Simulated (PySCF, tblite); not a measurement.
# C₄H₁₄OSi₂: geometry, infrared bands, NMR shifts, electronic excitations and core binding energies

Wanted: the infrared bands, NMR shifts, electronic excitations and core binding energies of C₄H₁₄OSi₂ (`C[SiH](C)O[SiH](C)C`), by calculation.

Computed with tblite 0.8.0 and PySCF 2.14.0, with density-fitted response routines of our own, on a single molecule in the gas phase. Atoms are numbered from 0 throughout.

## (1) The starting structure

21 atoms, charge 0, multiplicity 1; geometry from: force field or distance geometry start.

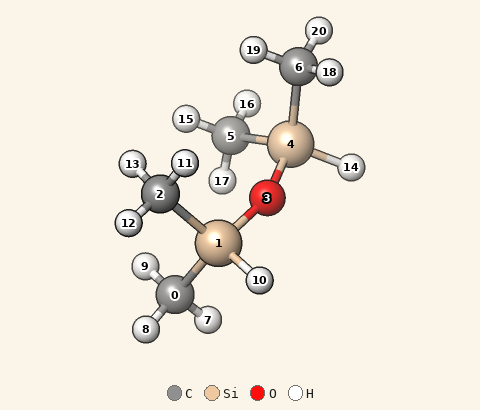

The starting geometry (carbon grey, silicon light orange, oxygen red, hydrogen white), atoms numbered.

## (2) Geometry optimisation with GFN2-xTB

Job settings and geometry (Å):

```
{"job": {"kind": "relax", "xc": "GFN2-xTB", "basis": "xTB"}, "charge": 0, "multiplicity": 1}
C      1.906000     1.633000     1.022900
Si     1.254800    -0.139600     1.198200
C      2.144800    -1.290000    -0.029400
O     -0.344700    -0.159000     0.922500
Si    -1.727300     0.030500     0.102500
C     -1.494200     1.354900    -1.253100
C     -2.212900    -1.626500    -0.689700
H      1.336500     2.323100     1.654100
H      2.945800     1.714800     1.312500
H      1.805400     1.981900     0.001900
H      1.370600    -0.637400     2.583000
H      1.755900    -2.305800     0.040900
H      3.200400    -1.316700     0.158000
H      1.988000    -0.956000    -1.059700
H     -2.689300     0.462400     1.123500
H     -0.779900     1.038000    -1.995700
H     -2.422400     1.583900    -1.752400
H     -1.119100     2.276700    -0.822600
H     -2.262600    -2.407400     0.072800
H     -1.491900    -1.945100    -1.433000
H     -3.190700    -1.564800    -1.158500
```

Started as:

```
> OMP_NUM_THREADS=1 python probes_run.py task.json out
```

This one command runs all jobs of the session in turn.

**Question.** This job is followed by: GFN2-xTB harmonic vibrations, gas phase; PBE0-D3(BJ)/def2-SVP geometry optimisation, gas phase; GIAO PBE0/pcSseg-1 NMR shielding, non-relativistic, gas phase; TDDFT PBE0/def2-SVPD, vertical, gas phase, core orbitals frozen in the response; GIAO HF/pcSseg-1 NMR shielding, non-relativistic, gas phase; delta-SCF UKS SCAN, pcX-2 on the ionised atom, pcseg-1 elsewhere, spin-free X2C. Predict these results of the whole session: strongest single infrared mode (GFN2-xTB); zero-point energy (GFN2-xTB); point group; rotational constants (main isotopes); 13C shifts against TMS (PBE0/pcSseg-1, means over atoms taken as alike); 1H shifts against TMS (PBE0/pcSseg-1, means over atoms taken as alike); 29Si shifts against TMS (PBE0/pcSseg-1, means over atoms taken as alike); 17O shifts against H2O (PBE0/pcSseg-1); lowest singlet (PBE0/def2-SVPD); brightest single state of those computed; lowest triplet; vertical ionisation energy (ΔSCF); C1s binding energies, SCAN/pcX-2; Si1s binding energies, SCAN/pcX-2; Si2p binding energies, SCAN/pcX-2; O1s binding energies, SCAN/pcX-2; range of the shift of O3.

The runs gave:

| quantity | value |
| --- | --- |
| strongest single infrared mode (GFN2-xTB) | 1055 cm⁻¹, 879 km/mol |
| zero-point energy (GFN2-xTB) | 105.5 kcal/mol |
| point group | C1 |
| rotational constants (main isotopes) | 2.40, 1.11, 0.94 GHz |
| 13C shifts against TMS (PBE0/pcSseg-1, means over atoms taken as alike) | 2.3 ppm |
| 1H shifts against TMS (PBE0/pcSseg-1, means over atoms taken as alike) | 4.98, 0.18 ppm |
| 29Si shifts against TMS (PBE0/pcSseg-1, means over atoms taken as alike) | 1.9 ppm |
| 17O shifts against H2O (PBE0/pcSseg-1) | 61.9 ppm |
| lowest singlet (PBE0/def2-SVPD) | 7.40 eV (168 nm), f = 0.054 |
| brightest single state of those computed | state 8, 8.18 eV, f = 0.080 |
| lowest triplet | 7.28 eV |
| vertical ionisation energy (ΔSCF) | 9.62 eV |
| C1s binding energies, SCAN/pcX-2 | C0 290.01 eV |
| Si1s binding energies, SCAN/pcX-2 | Si1 1846.66 eV |
| Si2p binding energies, SCAN/pcX-2 | Si1 106.91 eV |
| O1s binding energies, SCAN/pcX-2 | O3 537.11 eV |
| range of the shift of O3 | 35.8 to 61.9 ppm |

In words: The optimisation took 11 steps and gained 0.015 eV; among the close pairs (by a distance rule), C2–H12 changed most, from 1.072 to 1.086 Å (GFN2-xTB). All 57 modes are real, so the xTB geometry is a minimum. The strongest single mode, at 1055 cm⁻¹, moves mainly O3. GFN2-xTB is a fitted tight-binding method: band positions and strengths are rough. Its intensities can rank the bands wrongly. Relaxing lowered the energy by 0.178 eV in 16 steps; the close pair that moved most is O3–Si4, from 1.628 to 1.663 Å (PBE0/def2-SVP). At PBE0/pcSseg-1: The widest tensor belongs to Si1, Si4: span 81 ppm, with a paramagnetic part of -532 ppm. The lowest singlet, at 7.40 eV, is HOMO→LUMO 0.96 and is bright; of the 10 states computed, the strongest absorption comes from states 7 to 8 together at 8.18 eV. The lowest triplet lies 0.12 eV below the lowest singlet (triplets in Tamm-Dancoff, singlets in full TDDFT). ΔSCF puts the ionisation energy at 9.62 eV, 1.65 eV above −ε(HOMO). At SCAN/pcX-2 the measured binding energy compared here is missed by +0.08 eV. In ppm, O3 moves most: its shift spreads over 26.1 ppm, from 35.8 (HF/pcSseg-1) to 61.9 (PBE0/pcSseg-1).

**Sources of the measured values.**

Motozaki, Otsuka, Endo, Chong, Polym. J. 2004, 36, 600 reports, for the gas: Si2p binding energy of Si1 106.83 eV.

Timing: 5 of the runs behind this (PySCF; inputs of 21 atoms) took 34 s to 8.6 min of wall time each (median 2.5 min), on one thread (processor not recorded). For example: HF/pcSseg-1 NMR shielding, 34 s; PBE0/pcSseg-1 NMR shielding, 55 s; PBE0-D3(BJ)/def2-SVP geometry optimisation, 5.8 min; TDDFT PBE0/def2-SVPD, 8.6 min. Each time covers all that its run computed.
